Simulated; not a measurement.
# Run report: Ge$_{4}$ (charge +1), single-point calculation

- system: Ge$_{4}$, charge +1, multiplicity 4
- method: UKS B97/def2-TZVPD

The geometry comes from this level: r2SCAN-D4/def2-SVP.

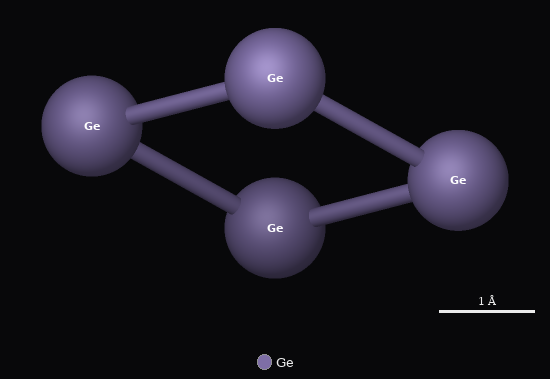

**Figure 1.** The input geometry (ball-and-stick view, seen at an oblique angle). Sticks mark near contacts.

### Key numbers

| quantity | value |
| --- | --- |
| outcome | converged |
| total energy | −226053.5968 eV |
| ⟨S²⟩ | 3.763 |
| SCF solution under orbital rotations | stable |
| hardware | 4 threads of Arm Neoverse V2, 23 GiB of memory available, shared host |
| wall time | 34 s (CPU time 2.2 min) |
| peak memory | 1.3 GiB |

### Input file
```yaml
crystal:
  periodic: [false, false, false]
  atoms:
    - {symbol: Ge, position_ang: [-0.152452, 0.622200, -1.270473]}
    - {symbol: Ge, position_ang: [1.822578, 0.704763, 0.126465]}
    - {symbol: Ge, position_ang: [-1.822426, -0.705115, -0.126649]}
    - {symbol: Ge, position_ang: [0.152300, -0.621849, 1.270667]}
basis:
  gaussian: {orbitals: def2-TZVPD}
total_charge: 1
magnetization: {spin_polarized: true, initial_magnetization: 3}
hamiltonian: {xc: {name: B97}}
scf: {omitted_lower_state_checks: [starts]}
```

Launch command:
```bash
dft run in.yaml --threads 4 --pin off --events-out ev --progress --plain --max-ram 4787MiB
```

### Output
```
Functional definition: B97
  name "B97"
  cite "Becke, J. Chem. Phys. 107, 8554 (1997) doi:10.1063/1.475007"
  parameter cx = 0.1943
  parameter cx0 = 0.8094
  parameter cx1 = 0.5073
  parameter cx2 = 0.7481
  parameter css0 = 0.1737
  parameter css1 = 2.3487
  parameter css2 = -2.4868
  parameter cos0 = 0.9454
  parameter cos1 = 0.7471
  parameter cos2 = -4.5961
  exchange = spin_sum(e_x_unif_s*poly(b97_u_x, cx0, cx1, cx2)) + cx*exact_x
  correlation = spin_sum(e_c_pw_same_spin*poly(b97_u_same, css0, css1, css2))
      + integral(e_c_pw_opposite_spin*poly(b97_u_opposite, cos0, cos1, cos2))
these checks for a lower state are left out or cut short: starts
1390 factors; integrals over basis functions are off by at most 7.4e-4 eV
mean field evaluation 1: about -226050.8719 eV, gradient 2.1e1 eV
mean field evaluation 2: about -226049.9878 eV, gradient 2.4e1 eV
mean field evaluation 4: about -226053.4813 eV, gradient 1.1e0 eV
mean field evaluation 8: about -226053.5272 eV, gradient 2.6e-2 eV
mean field evaluation 16: about -226053.5272 eV, gradient 8.3e-4 eV
mean field evaluation 32: about -226053.5968 eV, gradient 1.8e-5 eV
mean field -226053.59677492 eV, -8307.3164568470 hartree, gradient 1.6e-6 eV, S^2 3.763323; 0 other end points of the search recorded, 0 dependent functions left out
reference -226053.59680385 eV, -8307.3164579101 hartree; 65, 62 occupied and 151, 154 virtual orbitals, 1390 factors
Total energy: -226053.59680385 eV, -8307.3164579101 hartree
Checks for a lower state left out: starts
```
